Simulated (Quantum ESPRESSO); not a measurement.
# AlN (F-43m): modes at Γ and the response to a field

Which modes does AlN (F-43m) have at the zone centre?

Program: Quantum ESPRESSO 7.5. Level of theory: DFT LDA, scalar-relativistic, plane waves, JTH PAW pseudopotentials. Results are calculated unless marked as measured.

### Step 1. The starting structure

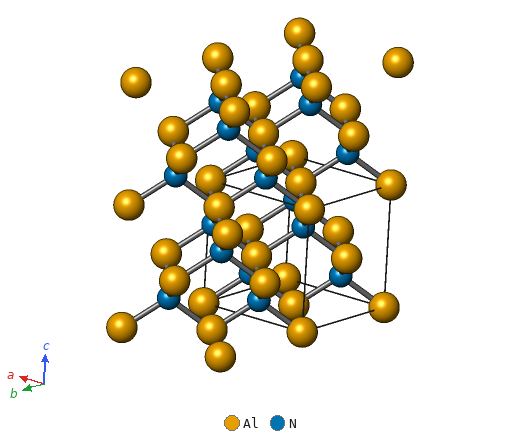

The starting structure, seen from a free direction (aluminium orange, nitrogen blue). 1×2×2 cells are drawn. This picture shows the conventional cell, with its axes. Bonds to atoms that aren't drawn are left out. Some periodic images of atoms are drawn too.

### Step 2. A first look

A cheap run with smearing and empty bands tells whether the crystal has a gap, which decides between fixed occupations and smearing later on.

The input, probe.in:

```
&control
   calculation = 'scf'
   prefix = 'x'
   outdir = './tmp'
   pseudo_dir = './pseudo'
   tprnfor = .true.
   tstress = .true.
   verbosity = 'high'
/
&system
   ibrav = 0
   nat = 2
   ntyp = 2
   ecutwfc = 60.0
   ecutrho = 480.0
   occupations = 'smearing'
   smearing = 'gaussian'
   degauss = 0.01
/
&electrons
   conv_thr = 1.0d-07
   mixing_beta = 0.7
   electron_maxstep = 100
/
ATOMIC_SPECIES
 Al     26.9815  Al.upf
 N      14.0070  N.upf
CELL_PARAMETERS angstrom
    -2.183993560    0.000000000    2.183993560
     0.000000000    2.183993560    2.183993560
    -2.183993560    2.183993560    0.000000000
ATOMIC_POSITIONS crystal
 Al     0.000000000   0.000000000   0.000000000
 N      0.750000000   0.750000000   0.750000000
K_POINTS automatic
 8 8 8 0 0 0
```

The run is started by

```
OMP_NUM_THREADS=1 mpirun -n 4 pw.x -nk 4 -in probe.in > probe.out
```

What it wrote:

```text
[banners, grids, parts of the stress and lines that vanish by symmetry left out]
Program PWSCF v.7.5
     file Al.upf: wavefunction(s)  3S 0S 3P 0P renormalized
     file N.upf: wavefunction(s)  0S 0P renormalized
[...]
kinetic-energy cutoff     =      60.0000  Ry
     charge density cutoff     =     480.0000  Ry
     scf convergence threshold =      1.0E-07
[...]
Exchange-correlation= SLA PW NOGX NOGC
                           (   1   4   0   0   0   0   0)
[...]
24 Sym. Ops. (no inversion) found
[...]
(     0          1          0      )
                  (     0          0          1      )
[...]
(  0.0000000  1.0000000  0.0000000 )
                  ( -0.0000000 -0.0000000  1.0000000 )
[...]
(     1          0         -1      )
                  (     0          0         -1      )
[...]
(  0.0000000  1.0000000  0.0000000 )
[...]
(    -1          0          1      )
                  (    -1          0          0      )
[...]
( -0.0000000 -0.0000000  1.0000000 )
                  (  0.0000000 -1.0000000 -0.0000000 )
[...]
number of k points=    29  Gaussian smearing, width (Ry)=  0.0100
[...]
End of self-consistent calculation
[...]
the Fermi energy is     9.0531 ev
!    total energy              =     -65.27989045 Ry
[...]
convergence has been achieved in   8 iterations
[...]
atom    1 type  1   force =     0.00000000    0.00000000   -0.00000000
     atom    2 type  2   force =     0.00000000    0.00000000    0.00000000
[...]
Total force =     0.000000     Total SCF correction =     0.000000
[...]
total   stress  (Ry/bohr**3)                   (kbar)     P=      -40.61
[...]
XML data file, charge density, pseudopotentials, collected wavefunctions

   JOB DONE.
```

Wall time 2.5 s (4 MPI ranks of Intel Xeon at 2.60GHz (Ice Lake), shared host).

Numbers from this step:

```yaml
volume_per_atom: 10.42 Å³
pressure: -4.061 GPa
gap_on_the_k_mesh: 3.231 eV
```

A gap of 3.2 eV opens on this mesh, so the crystal is taken as an insulator; the start stands at -4.1 GPa.

### Step 3. Relaxing the cell and atoms

The relaxation runs at a cutoff a fifth above that of the response, since stress converges more slowly with the basis than frequencies do. Forces and stress are brought to rest with tight thresholds.

The input, relax.in:

```
&control
   calculation = 'vc-relax'
   prefix = 'x'
   outdir = './tmp'
   pseudo_dir = './pseudo'
   tprnfor = .true.
   tstress = .true.
   forc_conv_thr = 2.0d-05
   etot_conv_thr = 1.0d-07
   nstep = 40
/
&system
   ibrav = 0
   nat = 2
   ntyp = 2
   ecutwfc = 72
   ecutrho = 576.0
   occupations = 'fixed'
   nbnd = 6
/
&electrons
   conv_thr = 1.0d-11
   mixing_beta = 0.7
   electron_maxstep = 100
/
&ions
/
&cell
   press_conv_thr = 0.2
/
ATOMIC_SPECIES
 Al     26.9815  Al.upf
 N      14.0070  N.upf
CELL_PARAMETERS angstrom
    -2.183993560    0.000000000    2.183993560
     0.000000000    2.183993560    2.183993560
    -2.183993560    2.183993560    0.000000000
ATOMIC_POSITIONS crystal
 Al     0.000000000   0.000000000   0.000000000
 N      0.750000000   0.750000000   0.750000000
K_POINTS automatic
 8 8 8 0 0 0
```

The run is started by

```
OMP_NUM_THREADS=1 mpirun -n 4 pw.x -nk 4 -in relax.in > relax.out
```

What it wrote:

```text
[banners, grids, parts of the stress and lines that vanish by symmetry left out]
[banner, memory and clock lines left out]
Program PWSCF v.7.5

[...]
kinetic-energy cutoff     =      72.0000  Ry
     charge density cutoff     =     576.0000  Ry
     scf convergence threshold =      1.0E-11
[...]
energy convergence thresh.=      1.0E-07
     force convergence thresh. =      2.0E-05
     press convergence thresh. =      2.0E-01
     Exchange-correlation= SLA PW NOGX NOGC
                           (   1   4   0   0   0   0   0)
[...]
24 Sym. Ops. (no inversion) found
[...]
number of k points=    29
[...]
End of self-consistent calculation
[...]
highest occupied, lowest unoccupied level (ev):     6.6618    9.8939
!    total energy              =     -65.28034031 Ry
[...]
convergence has been achieved in  11 iterations
[...]
atom    1 type  1   force =     0.00000000    0.00000000    0.00000000
     atom    2 type  2   force =     0.00000000    0.00000000    0.00000000
     Total force =     0.000000     Total SCF correction =     0.000000
[...]
total   stress  (Ry/bohr**3)                   (kbar)     P=      -42.57
[...]
number of bfgs steps    =   0
[...]
CELL_PARAMETERS (angstrom)
[...]
ATOMIC_POSITIONS (crystal)
Al               0.0000000000        0.0000000000        0.0000000000
N                0.7500000000        0.7500000000        0.7500000000
[...]
New effective cutoffs (rho, wfc):  583.20   73.05
[...]
End of self-consistent calculation
[...]
highest occupied, lowest unoccupied level (ev):     6.8901   10.1318
!    total energy              =     -65.28076769 Ry
[...]
convergence has been achieved in   6 iterations
[...]
atom    1 type  1   force =     0.00000000    0.00000000   -0.00000000
     atom    2 type  2   force =     0.00000000    0.00000000    0.00000000
     Total force =     0.000000     Total SCF correction =     0.000000
[...]
total   stress  (Ry/bohr**3)                   (kbar)     P=        1.86
[...]
number of bfgs steps    =   1
[...]
CELL_PARAMETERS (angstrom)
[...]
ATOMIC_POSITIONS (crystal)
Al              -0.0000000000       -0.0000000000        0.0000000000
N                0.7500000000        0.7500000000        0.7500000000
[...]
New effective cutoffs (rho, wfc):  582.85   73.00
[...]
End of self-consistent calculation
[...]
highest occupied, lowest unoccupied level (ev):     6.8805   10.1219
!    total energy              =     -65.28076845 Ry
[...]
convergence has been achieved in   6 iterations
[...]
atom    1 type  1   force =     0.00000000    0.00000000    0.00000000
     atom    2 type  2   force =     0.00000000    0.00000000    0.00000000
     Total force =     0.000000     Total SCF correction =     0.000000
[...]
total   stress  (Ry/bohr**3)                   (kbar)     P=       -0.05
[...]
number of bfgs steps    =   2
[...]
small trust_radius: resetting bfgs history
[...]
CELL_PARAMETERS (angstrom)
[...]
ATOMIC_POSITIONS (crystal)
Al              -0.0000000000       -0.0000000000        0.0000000000
N                0.7500000000        0.7500000000        0.7500000000
[...]
New effective cutoffs (rho, wfc):  582.86   73.00
[...]
End of self-consistent calculation
[...]
highest occupied, lowest unoccupied level (ev):     6.8808   10.1222
!    total energy              =     -65.28076845 Ry
[...]
convergence has been achieved in   4 iterations
[...]
atom    1 type  1   force =    -0.00000000   -0.00000000   -0.00000000
     atom    2 type  2   force =     0.00000000    0.00000000   -0.00000000
     Total force =     0.000000     Total SCF correction =     0.000000
[...]
total   stress  (Ry/bohr**3)                   (kbar)     P=        0.00
[...]
bfgs converged in   4 scf cycles and   3 bfgs steps
[...]
End of BFGS Geometry Optimization
     Final enthalpy           =     -65.2807684548 Ry
     File ./tmp/x.bfgs deleted, as requested
[...]
CELL_PARAMETERS (angstrom)
[...]
ATOMIC_POSITIONS (crystal)
Al              -0.0000000000       -0.0000000000        0.0000000000
N                0.7500000000        0.7500000000        0.7500000000
[...]
Final scf calculation at the relaxed structure.
[...]
kinetic-energy cutoff     =      72.0000  Ry
     charge density cutoff     =     576.0000  Ry
     scf convergence threshold =      1.0E-13
[...]
press convergence thresh. =      2.0E-01
     Exchange-correlation= SLA PW NOGX NOGC
                           (   1   4   0   0   0   0   0)
[...]
24 Sym. Ops. (no inversion) found
[...]
number of k points=    29
[...]
End of self-consistent calculation
[...]
highest occupied, lowest unoccupied level (ev):     6.8810   10.1222
!    total energy              =     -65.28072101 Ry
[...]
convergence has been achieved in  12 iterations
[...]
atom    1 type  1   force =    -0.00000000   -0.00000000    0.00000000
     atom    2 type  2   force =    -0.00000000   -0.00000000    0.00000000
     Total force =     0.000000     Total SCF correction =     0.000000
[...]
total   stress  (Ry/bohr**3)                   (kbar)     P=        0.03
[...]
XML data file, charge density, pseudopotentials, collected wavefunctions
```

Wall time 6.1 s (4 MPI ranks).

Step by step:

```csv
step,energy less that of the first step (eV),largest force (eV/Å),pressure (GPa),volume (Å³)
1,0.0000,0.0000,-4.26,20.83
2,-0.0058,0.0000,0.19,20.39
3,-0.0058,0.0000,-0.01,20.40
4,-0.0058,0.0000,0.00,20.40
5,-0.0052,0.0000,0.00,20.40
```

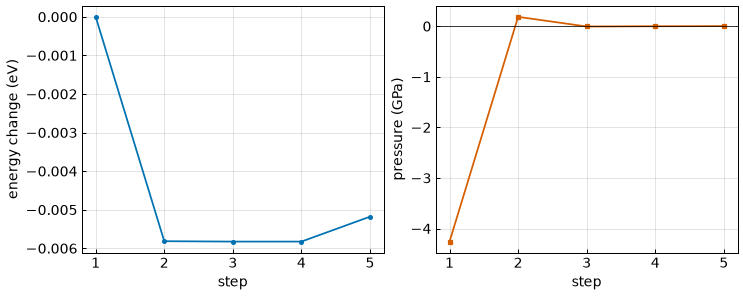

Energy and pressure along the relaxation.

```csv
"conventional cell, symmetrised",before,after,change
a (Å),4.368,4.338,-0.7 %
b (Å),4.368,4.338,-0.7 %
c (Å),4.368,4.338,-0.7 %
volume (Å³/atom),10.42,10.20,-2.1 %
```

Final coordinates:

```
Al N
1.0
    -2.16883    0.00000    2.16883
     0.00000    2.16883    2.16883
    -2.16883    2.16883    0.00000
Al N
1 1
Cartesian
  0.0000 0.0000 0.0000
  -3.2532 3.2532 3.2532
```

The last row of the table of steps is pw.x's closing run on a basis chosen anew for the final cell, so its energy can jump.

Numbers from this step:

| Item | Value |
| --- | --- |
| volume per atom | 10.20 Å³ |
| pressure | 0.003000 GPa |
| gap on the k-mesh | 3.241 eV |

The volume changes by -2.1 % from the cell with which this run began.

### Step 4. Ground state

The response is built on this ground state, so it is converged far tighter than an energy would need. With a gap, occupations are fixed, which also allows the response to an electric field.

The input, scf.in:

```
&control
   calculation = 'scf'
   prefix = 'x'
   outdir = './tmp'
   pseudo_dir = './pseudo'
   tprnfor = .true.
   tstress = .true.
/
&system
   ibrav = 0
   nat = 2
   ntyp = 2
   ecutwfc = 60.0
   ecutrho = 480.0
   occupations = 'fixed'
   nbnd = 6
/
&electrons
   conv_thr = 1.0d-12
   mixing_beta = 0.7
   electron_maxstep = 100
/
ATOMIC_SPECIES
 Al     26.9815  Al.upf
 N      14.0070  N.upf
CELL_PARAMETERS angstrom
    -2.168827219    0.000000000    2.168827219
     0.000000000    2.168827219    2.168827219
    -2.168827219    2.168827219    0.000000000
ATOMIC_POSITIONS crystal
 Al     0.000000000   0.000000000   0.000000000
 N      0.750000000   0.750000000   0.750000000
K_POINTS automatic
 8 8 8 0 0 0
```

The run is started by

```
OMP_NUM_THREADS=1 mpirun -n 4 pw.x -nk 4 -in scf.in > scf.out
```

What it wrote:

```text
[banners, grids, parts of the stress and lines that vanish by symmetry left out]
[banner, memory and clock lines left out]
Program PWSCF v.7.5

[...]
kinetic-energy cutoff     =      60.0000  Ry
     charge density cutoff     =     480.0000  Ry
     scf convergence threshold =      1.0E-12
[...]
Exchange-correlation= SLA PW NOGX NOGC
                           (   1   4   0   0   0   0   0)
[...]
24 Sym. Ops. (no inversion) found
[...]
number of k points=    29
[...]
End of self-consistent calculation
[...]
highest occupied, lowest unoccupied level (ev):     6.8820   10.1223
!    total energy              =     -65.28026230 Ry
[...]
convergence has been achieved in  12 iterations
[...]
atom    1 type  1   force =    -0.00000000    0.00000000   -0.00000000
     atom    2 type  2   force =    -0.00000000    0.00000000   -0.00000000
     Total force =     0.000000     Total SCF correction =     0.000000
[...]
total   stress  (Ry/bohr**3)                   (kbar)     P=        2.19
[...]
XML data file, charge density, pseudopotentials, collected wavefunctions
```

Run time: 2.7 s. Hardware: 4 MPI ranks; 10 s of CPU time.

Read from the output:

- pressure: 0.219 GPa
- gap on the k-mesh: 3.240 eV

The cell stands at 0.22 GPa, close enough for stiff modes, while soft ones can move.

(Part 1 of 2 ends here.)

[Host names and launcher messages were left out of these logs when they were recorded.]

[Logs are printed without paths, hosts, clocks, repeated set-up lines and the standing remarks that a program may print on its own settings, such as how far it seeks lower states.]

[Hosts, paths, dates, database ids (printed as entryN), source tags and the programs' standing remarks are cut or masked in the printed files.]
